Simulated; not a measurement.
# SiS₂: infrared lines

SiS₂ (space group I4̄2d, No. 122); a = 5.371 Å and c = 8.618 Å. The modes were computed with LDA by linear response, at the computed lattice constants. Each line is drawn with a width of 6 cm⁻¹, chosen for the plot; the lines are those of transverse modes, and the longitudinal ones of polar modes lie higher.

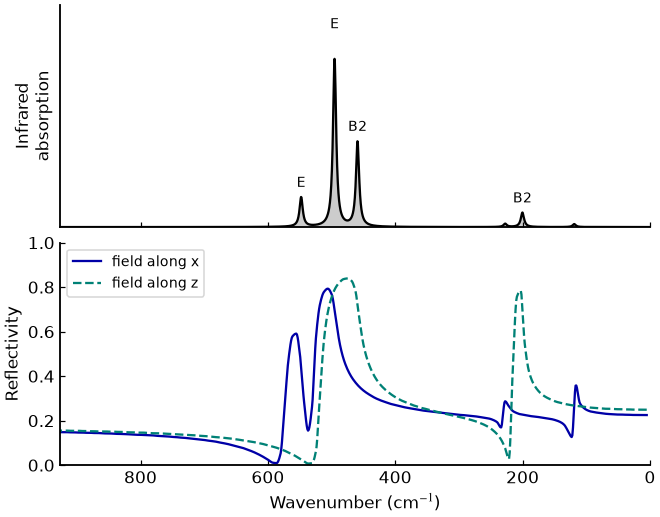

## Read from the plot

1. At which wavenumber is the strongest infrared line?
2. How many lines does the infrared spectrum show, counting those above 3 % of the strongest?

## Answers

1. 495.2 cm⁻¹.
2. Four, although there are 15 optical modes at the zone centre.

The reflectivity treats each mode as an oscillator whose damping is assumed to be 2 % of its frequency.

Measured cost: 65 s on 4 threads of Intel Xeon Platinum 8375C at 2.90GHz (Ice Lake), shared host (DFPT phonons, LDA, SiS2, 6 atoms, k-mesh 6×6×6, cutoff 420 eV).
